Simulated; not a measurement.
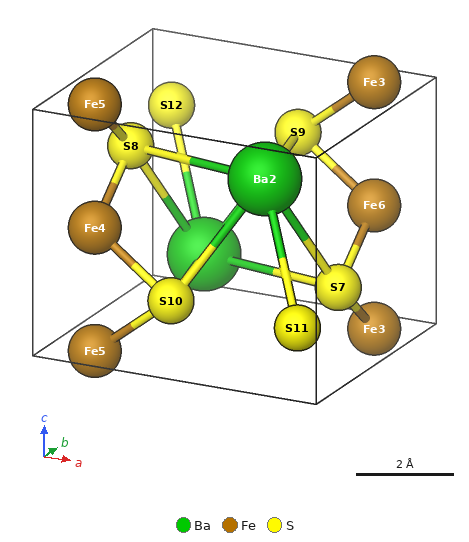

Figure 1. The structure (ball-and-stick view of the cell of the calculation, seen slightly off an axis; atoms are numbered from 1 in the order of the input).

## Field-gradient calculation of BaFe2S3 (part 1 of 2)

BaFe2S3 (12 atoms in the cell), computed with DFT, PBE, plane-wave PAW, default files, scalar-relativistic, spin-polarised.

The structure derives from an entry of the Crystallography Open Database. Figures and captions count atoms from 1; the log counts them from 0 in places.

Input:
```yaml
crystal:
  lattice:
    - [4.39175, -5.6095, 0.0]
    - [4.39175, 5.6095, 0.0]
    - [0.0, 0.0, 5.286]
  atoms:
    - { symbol: Ba, position: [0.3141, 0.6859, 0.25] }
    - { symbol: Ba, position: [0.6859, 0.3141, 0.75] }
    - { symbol: Fe, position: [0.8464, 0.8464, 0.0], spin: 4.0 }
    - { symbol: Fe, position: [0.1536, 0.1536, 0.5], spin: 4.0 }
    - { symbol: Fe, position: [0.1536, 0.1536, 0.0], spin: 4.0 }
    - { symbol: Fe, position: [0.8464, 0.8464, 0.5], spin: 4.0 }
    - { symbol: S, position: [0.8306, 0.5842, 0.25] }
    - { symbol: S, position: [0.1694, 0.4158, 0.75] }
    - { symbol: S, position: [0.5842, 0.8306, 0.75] }
    - { symbol: S, position: [0.4158, 0.1694, 0.25] }
    - { symbol: S, position: [0.8853, 0.1147, 0.25] }
    - { symbol: S, position: [0.1147, 0.8853, 0.75] }
magnetization:
  spin_polarized: true
kpoints:
  mp_grid: { grid: [5, 5, 6] }
scf:
  occupations: { method: fermi_dirac, width: 0.02 }
hamiltonian:
  xc: pbe
  pseudopotentials: { kind: paw }
output:
  forces: true
  stress: true
  populations: true
  efg:
    quadrupole_moments_barn: { Ba: 0.236, Fe: 0.16, S: -0.0694 }
    contact_densities: true
```

Hardware: 4 threads of Intel Xeon Gold (Sapphire Rapids), 64 GiB of memory available, shared host.

Run as:
```bash
dft run input.yaml --threads 4 --pin off --max-ram 10240MiB --backend cpu --events-out ev --progress --plain --runs-dir out
```

What the program printed:
```
Ba: output.efg is read without spin–orbit coupling, which moves field gradients at and beside such atoms by some per cent and up to a factor of two; PAW files take it under magnetization.noncollinear and magnetization.spin_orbit
Engine: dft, x86_64-unknown-linux-gnu
Pseudopotentials: kind: paw
Pseudopotential: Ba, paw, valence charge 10, recommended cutoff 420 eV (normal), Ba.paw
Pseudopotential: Fe, paw, valence charge 16, recommended cutoff 420 eV (normal), Fe.paw
Pseudopotential: S, paw, valence charge 6, recommended cutoff 420 eV (normal), S.paw
Functional definition: PBE
  parameter kappa = 0.804
  parameter beta = 0.06672455060314922
  exchange = pbe_x(kappa = kappa, mu = beta*pi^2/3)
  correlation = pbe_c(beta = beta)
Crystal: 12 atoms, lattice volume = 260.447 Å³
Basis set: ecut = 420 eV, 5069 PW (Γ), exchange–correlation on 96×96×72 points (8 copies of the dense FFT grid, shifted against one another)
Bands: 82, of which v1, the nominal top of the filled ones, is band 60 counted from 1 (59 counted from 0)
Symmetry: 8 space group operations
Space group: Cmcm (ITA 63), of the structure as read, at distance tolerance 6.4e-5 Å
Magnetic group: BNS 63.457 (UNI 555), of the structure as read, at distance tolerance 6.4e-5 Å
k-points: 36 of 150
Non-local potential: Ba, projectors of the file, l = 0: 3, l = 1: 2, l = 2: 2, l = 3: 2
Non-local potential: Fe, projectors of the file, l = 0: 3, l = 1: 2, l = 2: 3, l = 3: 1
Non-local potential: S, projectors of the file, l = 0: 2, l = 1: 2, l = 2: 2
PAW form: soft (Blöchl's): semilocal exchange-correlation on the pseudo side does not see the compensation charge
PAW one-centre angular grid: Ba, 194 points (default); XC on 64 Gauss nodes
PAW one-centre angular grid: Fe, 590 points (default); XC on 64 Gauss nodes
PAW one-centre angular grid: S, 110 points (default); XC on 64 Gauss nodes
Initial density: superposition of atomic densities (chi_scale 0.1, normalization cell, long waves kept (reshape's long-wave potential 0.05 eV rms))
Starting moments: Σ|m| = 16 μB on 4 of 12 sites
Initial wavefunctions: pseudopotential atomic-orbital guess
Functional: x = pbe(κ = 0.804, μ = 0.2195149727645171), c = pbe(β = 0.06672455060314922)
SCF iter   1: F=—  HF=-35243.981041 eV  |F-HF|=—  |Δ(HF+E_count)|=         —  Δρ=4.23e-2 (↑4.23e-2 ↓3.01e-2)  dr2=6.24e0  dr2_m=2.55e0  M=12.920 μB ∫|m|=13.152 μB  β_m=0.30  ethr=3.10e-3  ⟨swp⟩=9.9  Hψ=28650  notcnv=0  defer=74
Mixer restart at iter 1: flushing history
preconditioner: auto → Kerker (q_TF=auto, 2.398 Å⁻¹)  [metal: Δε(μ)=0.003 eV  Ē_g=8.866 eV  σ=0.020 eV  W_gap=0.04  n_scr=58 (ndim 8)  ℏωp=21.1 eV  f_vac=0.000  D(μ)=12.94/eV (n_scr^D=132)]
spin=Collinear: Kerker preconditioning applied to the charge; magnetization (m = ρ↑ − ρ↓) channel mixes plain (no charge-response kernel on spin).
SCF iter   2: F=—  HF=-35243.514992 eV  |F-HF|=—  |Δ(HF+E_count)|=   4.66e-1  Δρ=3.24e-2 (↑3.22e-2 ↓3.24e-2)  dr2=3.44e0  dr2_m=2.16e0  M=12.281 μB ∫|m|=12.547 μB  β_m=0.63  ethr=3.10e-3  ⟨swp⟩=2.5  Hψ=7698  notcnv=0  defer=777
SCF iter   3: F=—  HF=-35244.926115 eV  |F-HF|=—  |Δ(HF+E_count)|=    1.41e0  Δρ=2.09e-2 (↑2.09e-2 ↓8.29e-3)  dr2=6.79e-1  dr2_m=4.01e-1  M=11.278 μB ∫|m|=11.578 μB  β_m=0.71  ethr=2.87e-3  ⟨swp⟩=3.2  Hψ=10346  notcnv=0  defer=777
SCF iter   4: F=—  HF=-35244.733316 eV  |F-HF|=—  |Δ(HF+E_count)|=   1.93e-1  Δρ=1.05e-2 (↑5.48e-3 ↓1.05e-2)  dr2=8.31e-1  dr2_m=2.12e-2  M=10.515 μB ∫|m|=10.830 μB  β_m=0.70  ethr=5.66e-4  ⟨swp⟩=3.3  Hψ=12433  notcnv=0  defer=789
SCF iter   5: F=—  HF=-35244.608629 eV  |F-HF|=—  |Δ(HF+E_count)|=   1.25e-1  Δρ=1.98e-3 (↑1.76e-3 ↓1.98e-3)  dr2=3.14e-2  dr2_m=4.79e-3  M=10.693 μB ∫|m|=10.984 μB  β_m=0.84  ethr=5.66e-4  ⟨swp⟩=3.0  Hψ=8030  notcnv=0  defer=789
SCF iter   6: F=—  HF=-35244.615588 eV  |F-HF|=—  |Δ(HF+E_count)|=         —  Δρ=1.03e-3 (↑9.13e-4 ↓1.03e-3)  dr2=7.61e-3  dr2_m=2.21e-4  M=10.663 μB ∫|m|=10.952 μB  β_m=0.84  ethr=2.62e-5  ⟨swp⟩=2.2  Hψ=11577  notcnv=0  defer=781
Mixer restart at iter 6: flushing history
SCF iter   7: F=—  HF=-35244.620077 eV  |F-HF|=—  |Δ(HF+E_count)|=   4.49e-3  Δρ=1.25e-3 (↑1.25e-3 ↓5.34e-4)  dr2=5.25e-3  dr2_m=4.93e-4  M=10.688 μB ∫|m|=10.970 μB  β_m=0.70  ethr=6.35e-6  ⟨swp⟩=2.6  Hψ=11204  notcnv=0  defer=781
SCF iter   8: F=—  HF=-35244.618637 eV  |F-HF|=—  |Δ(HF+E_count)|=   1.44e-3  Δρ=3.91e-4 (↑1.98e-4 ↓3.91e-4)  dr2=9.36e-4  dr2_m=6.69e-5  M=10.681 μB ∫|m|=10.966 μB  β_m=0.84  ethr=4.38e-6  ⟨swp⟩=2.0  Hψ=10717  notcnv=0  defer=781
SCF iter   9: F=—  HF=-35244.619048 eV  |F-HF|=—  |Δ(HF+E_count)|=   4.12e-4  Δρ=1.71e-4 (↑1.19e-4 ↓1.71e-4)  dr2=2.70e-4  dr2_m=5.42e-6  M=10.684 μB ∫|m|=10.968 μB  β_m=0.80  ethr=7.80e-7  ⟨swp⟩=2.0  Hψ=8999  notcnv=0  defer=781
SCF iter  10: F=—  HF=-35244.619079 eV  |F-HF|=—  |Δ(HF+E_count)|=   3.10e-5  Δρ=1.27e-4 (↑3.83e-5 ↓1.27e-4)  dr2=8.37e-5  dr2_m=8.52e-6  M=10.681 μB ∫|m|=10.965 μB  β_m=0.90  ethr=2.25e-7  ⟨swp⟩=2.7  Hψ=9720  notcnv=0  defer=781
SCF iter  11: F=—  HF=-35244.619081 eV  |F-HF|=—  |Δ(HF+E_count)|=   1.76e-6  Δρ=3.20e-5 (↑1.68e-5 ↓3.20e-5)  dr2=2.61e-6  dr2_m=1.14e-6  M=10.675 μB ∫|m|=10.959 μB  β_m=0.95  ethr=6.98e-8  ⟨swp⟩=2.0  Hψ=8198  notcnv=0  defer=781
SCF iter  12: F=—  HF=-35244.619082 eV  |F-HF|=—  |Δ(HF+E_count)|=   6.48e-7  Δρ=1.67e-5 (↑8.93e-6 ↓1.67e-5)  dr2=3.34e-7  dr2_m=3.62e-7  M=10.673 μB ∫|m|=10.957 μB  β_m=0.97  ethr=2.18e-9  ⟨swp⟩=2.0  Hψ=9471  notcnv=0  defer=781
SCF iter  13: F=—  HF=-35244.619082 eV  |F-HF|=—  |Δ(HF+E_count)|=   2.28e-7  Δρ=3.49e-6 (↑1.60e-6 ↓3.49e-6)  dr2=4.94e-8  dr2_m=6.80e-9  M=10.670 μB ∫|m|=10.955 μB  β_m=0.99  ethr=2.78e-10  ⟨swp⟩=2.0  Hψ=10088  notcnv=0  defer=781
SCF iter  14: F=-35244.619082 eV  HF=-35244.619082 eV  |F-HF|=1.06e-9  |Δ(HF+E_count)|=   1.70e-8  Δρ=7.81e-7 (↑7.04e-7 ↓7.81e-7)  dr2=5.94e-9  dr2_m=2.18e-10  M=10.670 μB ∫|m|=10.954 μB  ethr=4.12e-11  ⟨swp⟩=15.2  Hψ=33404  notcnv=0
SCF 1 converged in 14 iterations: F = -35244.619082 eV  dr2 = 5.94e-9
  greatest PAW one-centre occupation: 1.003 electrons in one spin orbital (limit 2), on the Fe atom at site 5 (counted from 0), in its partial waves of l = 1
```

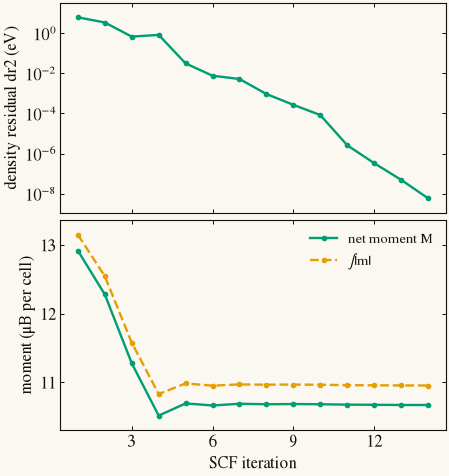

Figure 2. Convergence of the self-consistent field: density residual dr2 and magnetic moment against the SCF iteration. The residual falls almost steadily, with no more than small rises. The net moment goes from 12.9 to 10.7 μB per cell.

```
WARN: an SCF from antiferromagnetic starting moments (0.00, 0.00, -4.00, 4.00, -4.00, 4.00, 0.00, 0.00, 0.00, 0.00, 0.00, 0.00 Bohr magnetons, atom by atom) was not made, by what the run has read of turns of its moments that order reads lower: the deck asks for what bars it, or types moments that do (magnetization.spin_polarized, in the input reference, names some of the keys), or the run goes by scf.lower_state_search: light, the default, which as a rule tries one only behind a close that has lost an order of both signs, or on which an open d or half-filled 4f shell of a PAW file has lost a moment that was set nearer to Hund's than to what is left; or, under a Hubbard U, one that names an f shell that the input leaves bare beside given moments, or a larger moment for a shell of low spin that is given one. standard, with a start from the atoms, tries one behind each close (in a relaxation, ahead of its steps or at their end). To set out from that order, type those moments (crystal.atoms[].spin; where shells were raised to Hund's moment, beside crystal.symmetry.detect: false) under scf.lower_state_search: light. The bands of the close that named these starting moments, or of the one ahead of a search that led to it (under cold or Methfessel-Paxton smearing those of the Gaussian ahead of it) read a cost of -1354.44 meV for the turn to them, carried on from a small turn (-1354.44 by the pairs of d shells alone)
SCF converged after 14 iterations
Magnetization: 10.6701 μB (65.3351 up, 54.6649 down)
Absolute magnetization: 10.9569 μB (∫|ρ↑−ρ↓|, with the PAW one-centre terms)
Spin contamination: 0.1752 ħ² per cell (⟨S²⟩ above its minimum at these occupations)
Per-site moments (μB) at R_I (Å): [(0.02539434491094322, 1.3555410180183238), (0.025394344910943473, 1.3555410180183238), (2.2702623225131515, 0.9358750233356178), (2.2702623225131515, 0.935875023335618), (2.2702623225131515, 0.935875023335618), (2.270262322513151, 0.9358750233356178), (0.12086630148107821, 0.9358750233356178), (0.12086630148107814, 0.935875023335618), (0.12086630148107805, 0.9358750233356178), (0.12086630148107834, 0.935875023335618), (-0.006297003309947759, 0.9426739686771402), (-0.006297003309947564, 0.9426739686771402)]
Free energy (F): -35244.619082 eV
Harris-Foulkes:  -35244.619082 eV  (|F-HF|=1.06e-9)
Internal energy: -35244.606849 eV  (E = F + TS)
E sigma→0 (E₀):  -35244.612966 eV
Entropy (-TS):   -0.012233 eV (-1.019 meV/atom)
Fermi energy:    8.987422 eV
--- Per-component energies (eV) ---
  E_band       = -1496.901008
  E_kinetic    = 2372.543577
  E_local      = -17894.273063  (includes V_loc(G=0)·N_el)
  E_nonlocal   = 1170.792148
  E_hartree    = 7778.708191
  E_xc         = -1387.804504
  E_vxc        = -1399.672251  (∫ρ·V_xc dr)
  E_paw        = -19523.615826  (= ΣΔE_a)
  E_vpaw       = -1303.714078  (= ΣTr[D̂ρ^β])
  E_aug_tail   = 0.003225  (compensation charges beyond the density's cutoff)
  E_ewald      = -7760.960597
  E_smearing   = -0.012233  (= −TS)
  E_closure    = 0.000000  (closes the sum)
  Σ components = -35244.619082   (vs F -35244.619082, Δ=0.00e0)
--- Forces (eV/Å), atoms counted from 1 ---
  atom   1  Ba     0.00000000     0.02285621     0.00000000
  atom   2  Ba     0.00000000    -0.02285621     0.00000000
  atom   3  Fe     0.22787933    -0.00000000     0.00000000
  atom   4  Fe    -0.22787933     0.00000000     0.00000000
  atom   5  Fe    -0.22787933     0.00000000     0.00000000
  atom   6  Fe     0.22787933     0.00000000    -0.00000000
  atom   7  S      0.31217606     0.38282829     0.00000000
  atom   8  S     -0.31217606    -0.38282829     0.00000000
  atom   9  S      0.31217606    -0.38282829     0.00000000
  atom  10  S     -0.31217606     0.38282829     0.00000000
  atom  11  S      0.00000000    -0.44200288     0.00000000
  atom  12  S      0.00000000     0.44200288     0.00000000
  max |Σ_I F_I| component: 1.11e-16 eV/Å
--- Stress (GPa, compression-positive) ---
       -2.327057       0.000000       0.000000
        0.000000      -1.338522       0.000000
        0.000000       0.000000      -2.596474
  P = ⅓ Tr σ = -2.0874 GPa (-20.874 kbar)
```

Run time: the run behind this (12 atoms in its input) took 30 s of wall time on 4 threads of Intel Xeon Gold 6455B (Sapphire Rapids). The machine was shared with other jobs. The program was a development build.
